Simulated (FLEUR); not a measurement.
# Energy of PtSe2 along an even scaling of the cell

System: PtSe2 (P-3m1, 3 atoms in the cell).
Method: Kohn-Sham DFT of a periodic cell, PBEsol, all-electron, no spin polarisation (FLEUR MaX-R8.1 (later development tree)).

The 7 runs differ only in the geometry, by an even scaling of the cell at fixed fractional positions. The structure derives from an entry of the Crystallography Open Database.

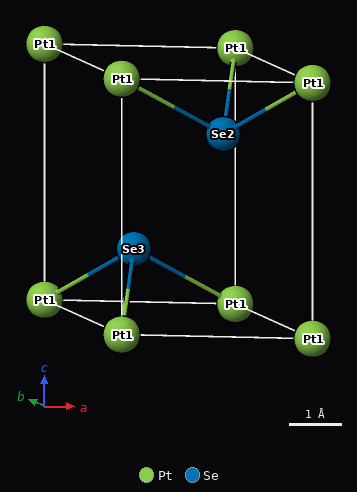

Figure 1. The structure of run 4 (ball-and-stick view of the cell of the calculation, seen slightly off an axis; atoms are numbered from 1 in the order of the input). An atom can appear more than once, as a periodic image.

**Input of run 4**
```
<?xml version="1.0" encoding="UTF-8" standalone="no"?>
<fleurInput fleurInputVersion="0.39">
   <comment>
      PtSe2                                                                                               
   </comment>
   <calculationSetup>
      <cutoffs Kmax="5.3" Gmax="16.4" GmaxXC="16.4" numbands="0"/>
      <scfLoop itmax="60" minDistance="0.00001" maxIterBroyd="15" imix="Anderson" alpha="0.05" precondParam="0.0" spinf="2.0" sdNocoIR="T"/>
      <coreElectrons ctail="T" frcor="F" kcrel="0" coretail_lmax="0"/>
      <xcFunctional name="PBEs" relativisticCorrections="F"/>
      <magnetism jspins="1"/>
      <soc l_soc="F" theta="0.0" phi="0.0" spav="F"/>
      <expertModes spex="0" secvar="F"/>
      <geometryOptimization l_f="T" forcealpha="1.0" forcemix="BFGS" epsdisp="0.0005" epsforce="0.0002"/>
      <ldaU l_linMix="F" mixParam="0.05" spinf="1.0"/>
   </calculationSetup>
   <cell>
      <bzIntegration valenceElectrons="50.0" mode="hist" fermiSmearingEnergy="0.00183747">
         <kPointListSelection listName="default-1"/>
         <!-- k-points included here -->
         <xi:include xmlns:xi="http://www.w3.org/2001/XInclude" href="kpts.xml"> </xi:include>
      </bzIntegration>
      <!-- symmetry operations included here -->
      <xi:include xmlns:xi="http://www.w3.org/2001/XInclude" href="sym.xml"> </xi:include>
      <bulkLattice scale="1.0">
         <bravaisMatrix>
            <row-1>    7.0373400880104002     0.0000000000000000     0.0000000000000000</row-1>
            <row-2>   -3.5186700440052001     6.0945152913003797     0.0000000000000000</row-2>
            <row-3>    0.0000000000000000     0.0000000000000000     9.5657936427252004</row-3>
         </bravaisMatrix>
      </bulkLattice>
   </cell>
   <atomSpecies>
      <species name="Platinum (Pt)" element="Pt" atomicNumber="78">
         <mtSphere radius="2.39" gridPoints="813" logIncrement="0.016"/>
         <atomicCutoffs lmax="10" lnonsphr="10"/>
         <electronConfig flipSpins="F">
            <coreConfig>(1s1/2) (2s1/2) (2p1/2) (2p3/2) (3s1/2) (3p1/2) (3p3/2) (4s1/2) (3d3/2) (3d5/2) (4p1/2) (4p3/2) (4d3/2) (4d5/2) (4f5/2) (4f7/2)</coreConfig>
            <valenceConfig>(5s1/2) (5p1/2) (5p3/2) (6s1/2) (5d3/2) (5d5/2)</valenceConfig>
            <stateOccupation state="(6s1/2)" spinUp="0.500000" spinDown="0.500000"/>
            <stateOccupation state="(5d3/2)" spinUp="1.800000" spinDown="1.800000"/>
            <stateOccupation state="(5d5/2)" spinUp="2.700000" spinDown="2.700000"/>
         </electronConfig>
         <energyParameters s="6" p="6" d="5" f="5"/>
         <lo type="SCLO" l="0" n="5" eDeriv="0"/>
         <lo type="SCLO" l="1" n="5" eDeriv="0"/>
         <lo type="SCLO" l="1" n="5" eDeriv="1"/>
         <lo type="SCLO" l="2" n="5" eDeriv="2"/>
         <lo type="SCLO" l="3" n="5" eDeriv="2"/>
      </species>
      <species name="Selenium (Se)" element="Se" atomicNumber="34">
         <mtSphere radius="1.85" gridPoints="629" logIncrement="0.019"/>
         <atomicCutoffs lmax="8" lnonsphr="8"/>
         <electronConfig flipSpins="F">
            <coreConfig>(1s1/2) (2s1/2) (2p1/2) (2p3/2) (3s1/2) (3p1/2) (3p3/2)</coreConfig>
            <valenceConfig>(3d3/2) (3d5/2) (4s1/2) (4p1/2) (4p3/2)</valenceConfig>
            <stateOccupation state="(4p1/2)" spinUp="0.666667" spinDown="0.666667"/>
            <stateOccupation state="(4p3/2)" spinUp="1.333333" spinDown="1.333333"/>
         </electronConfig>
         <energyParameters s="4" p="4" d="4" f="4"/>
         <lo type="SCLO" l="2" n="3" eDeriv="0"/>
         <lo type="SCLO" l="0" n="4" eDeriv="2"/>
         <lo type="SCLO" l="1" n="4" eDeriv="2"/>
         <lo type="SCLO" l="3" n="4" eDeriv="2"/>
      </species>
   </atomSpecies>
   <atomGroups>
      <atomGroup species="Platinum (Pt)">
         <relPos label="                   1">.0000000000 .0000000000 .0000000000</relPos>
         <force calculate="T" relaxXYZ="TTT"/>
      </atomGroup>
      <atomGroup species="Selenium (Se)">
         <relPos label="                   2">-1.000/3.000 1.000/3.000 -1.000/4.000</relPos>
         <relPos label="                   3">1.000/3.000 -1.000/3.000 1.000/4.000</relPos>
         <force calculate="T" relaxXYZ="TTT"/>
      </atomGroup>
   </atomGroups>
   <output dos="F" band="F" slice="F">
      <checks vchk="F" cdinf="F"/>
      <bandDOS minEnergy="-.5*Htr" maxEnergy="0.5*Htr" sigma="0.015" storeEVData="T"/>
      <vacuumDOS vacdos="F" integ="F" star="F" nstars="0" locx1="0.0" locy1="0.0" locx2="0.0" locy2="0.0" nstm="0" tworkf="0.0"/>
      <unfoldingBand unfoldBand="F" supercellX="1" supercellY="1" supercellZ="1"/>
      <plotting iplot="0" polar="F">
         <plot TwoD="T" vec1="  1.0  0.0  0.0" vec2="  0.0  1.0  0.0" vec3="  0.0  0.0  1.0" zero="  0.0  0.0  0.0" file="plot"/>
      </plotting>
      <chargeDensitySlicing numkpt="0" minEigenval="0.0" maxEigenval="0.0" nnne="0" pallst="F"/>
      <specialOutput eonly="F"/>
      <moessbauerParams electricFieldGradient="T" isomerShift="T" coreHyperfine="T" valenceHyperfine="T"/>
      <magneticCircularDichroism mcd="F" energyLo="-10.0" energyUp="0.0"/>
   </output>
  <!-- We include the file relax.xml here to enable relaxations (see documentation) -->
  <xi:include xmlns:xi="http://www.w3.org/2001/XInclude" href="relax.xml"> <xi:fallback/> </xi:include>
</fleurInput>
```

Command:
```bash
inpgen -f crystal.txt -profile fastHighL; mpirun -n 4 fleur_MPI -pe_per_kpt 1
```

Lattice vectors (Å) and fractional positions of run 4:
```
   3.724000    0.000000    0.000000
  -1.862000    3.225079    0.000000
   0.000000    0.000000    5.062000
Pt  0.000000  0.000000  0.000000
Se  0.666667  0.333333  0.750000
Se  0.333333  0.666667  0.250000
```

Run 5 has the same physical settings and fractional positions; its lattice vectors (Å) are:
```
   3.748663    0.000000    0.000000
  -1.874331    3.246437    0.000000
   0.000000    0.000000    5.095524
```

**Results, with one run withheld**

| run | volume per atom (Å³) | free energy per atom, from the lowest run given (meV) |
| --- | --- | --- |
| 1 | 19.049 | 51.73 |
| 2 | 19.455 | 26.04 |
| 3 | 19.860 | 9.14 |
| 4 | 20.265 | 0.00 |
| 5 | 20.671 | ? |
| 6 | 21.076 | 1.95 |
| 7 | 21.481 | 11.51 |

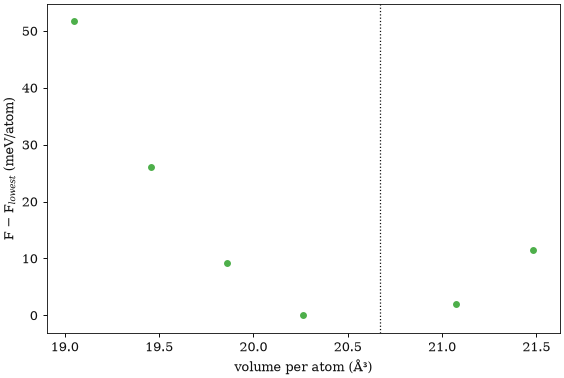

Figure 2. Free energy per atom of the runs given; the dotted line marks run 5.

Fit the runs given and predict run 5.

A cubic polynomial in V^(−2/3) (the Birch–Murnaghan form), fitted to the 6 runs given, misses them by at most 0.03 meV per atom. With x = V^(−2/3) − 0.13497 Å⁻², it reads F = 1.559 + 3985 x + 1.0557e+06 x² + 3.0705e+06 x³ (meV per atom). At run 5 it gives −2.13 meV per atom, and the run itself gives −2.14. The fit has its minimum at 20.601 Å³ per atom, where V d²F/dV² gives 127 GPa. Cell shape and fractional positions are held, so this is the stiffness under even scaling; the relaxed bulk modulus wasn't computed and can be far lower in a crystal of layers, chains or molecules like this one.

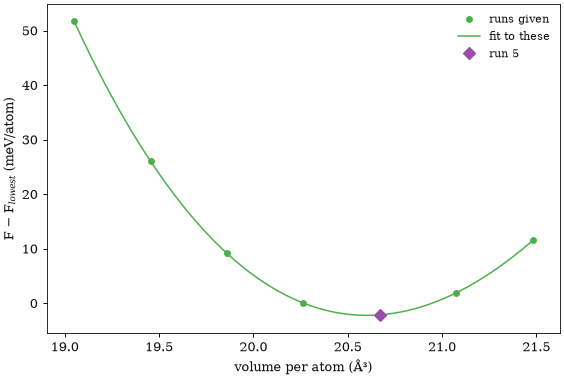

Figure 3. The fit and the withheld run.

**Output (run 5)**
```
Welcome to FLEUR        (www.flapw.de)
      MaX-Release 8.1          (www.max-centre.eu)

 ========== k-point set info ==========
 Selected k-point list: default-1
 k-point list type: mesh
 8 x 8 x 5
 Number of k points: 40

 ------------Calculation Setup---------------------------
 Number of MPI-tasks      :            4
 Number of PE/node        :            4
 Number of OMP-threads    :            1
 Using exactly            1  PE per kpt
 k-points in parallel     :            4
 pe's per k-point         :            1
 No of k-point loops      :           10
 Using exactly            1  PE per kpt
 Using exactly            1  PE per kpt
 Using exactly            1  PE per kpt
 Eigenvalue solver        :       lapack
 Number of basis functions:         1169
 Approximate size of matrices (H+S) per k-point:         0.020 GB
 --------------------------------------------------------

 Iteration:     1   Distance:      14.52343287 me/bohr^3

 Iteration:     2   Distance:      12.20075736 me/bohr^3

 Iteration:     3   Distance:       6.10107802 me/bohr^3

 Iteration:     4   Distance:       3.25266699 me/bohr^3

 Iteration:     5   Distance:       1.66612130 me/bohr^3

 Iteration:     6   Distance:       0.48792024 me/bohr^3

 Iteration:     7   Distance:       0.38883595 me/bohr^3

 Iteration:     8   Distance:       0.08056041 me/bohr^3

 Iteration:     9   Distance:       0.02603160 me/bohr^3

 Iteration:    10   Distance:       0.01417734 me/bohr^3

 Iteration:    11   Distance:       0.00241953 me/bohr^3

 Iteration:    12   Distance:       0.00230435 me/bohr^3

 Iteration:    13   Distance:       0.00051624 me/bohr^3

 Iteration:    14   Distance:       0.00008721 me/bohr^3

 Iteration:    15   Distance:       0.00007911 me/bohr^3

 Iteration:    16   Distance:       0.00007318 me/bohr^3

 Iteration:    17   Distance:       0.00004789 me/bohr^3

 Iteration:    18   Distance:       0.00001244 me/bohr^3

 Iteration:    19   Distance:       0.00000428 me/bohr^3

 ********************************************************************
 Run finished successfully
 Stop message:
   all done
 ********************************************************************
```

Notes: Spin–orbit coupling is left out, which matters for Pt.

Wall times with 3 atoms in the input: PBEsol equation of state (6 runs), 65 to 89 s each; PBEsol single point, 97 s. They ran on 4 MPI ranks of Intel Xeon 6975P-C (Granite Rapids). The times give a sense of scale, and aren't a controlled comparison. The hosts were shared with other jobs.
